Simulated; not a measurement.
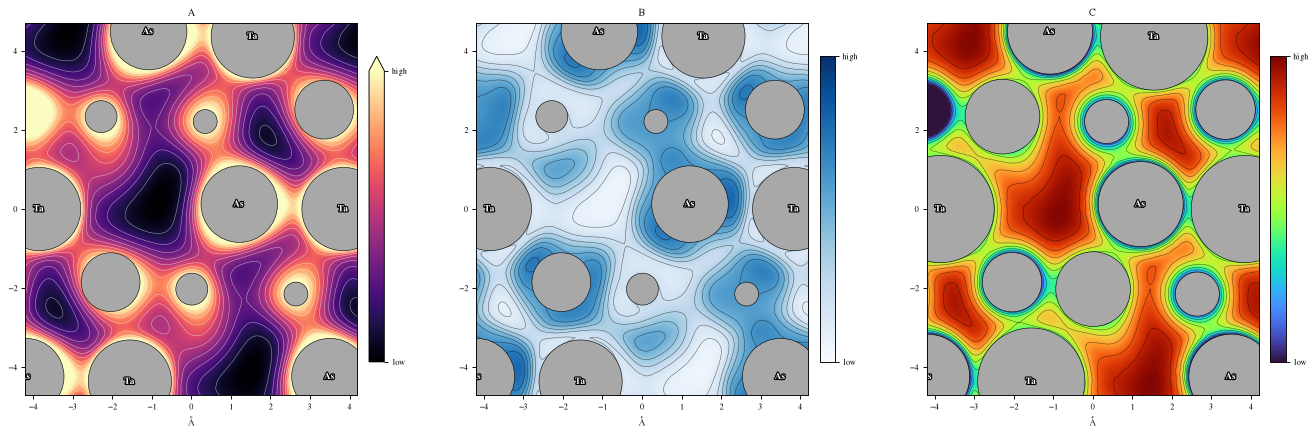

TaAs2: 3 fields on the (110) plane of the conventional cell, with unlabelled colour scales. Grey discs cover the atomic cores.

Space group C2/m; a structure from a database of computed crystals, not necessarily the ambient phase.

Method: DFT LDA, scalar-relativistic, plane waves, PAW.

### The panels show electron localisation function, electrostatic potential energy of an electron and valence pseudo-density in some order. Assign them.

Panel A: valence pseudo-density. Panel B: electron localisation function. Panel C: electrostatic potential energy of an electron (low next to the atoms, rising into the space between them). From the grid: Ta–As (2.64 Å): ρ at the midpoint is about 0.45 e/Å³; the ELF is about 0.55 at the midpoint.

The LDA single point behind this (6 atoms in its input) took 33 s of wall time on 2 threads of AMD EPYC 7R43 (Zen 3), with a peak memory of 1.1 GiB. The host was shared, and the program was a development build.
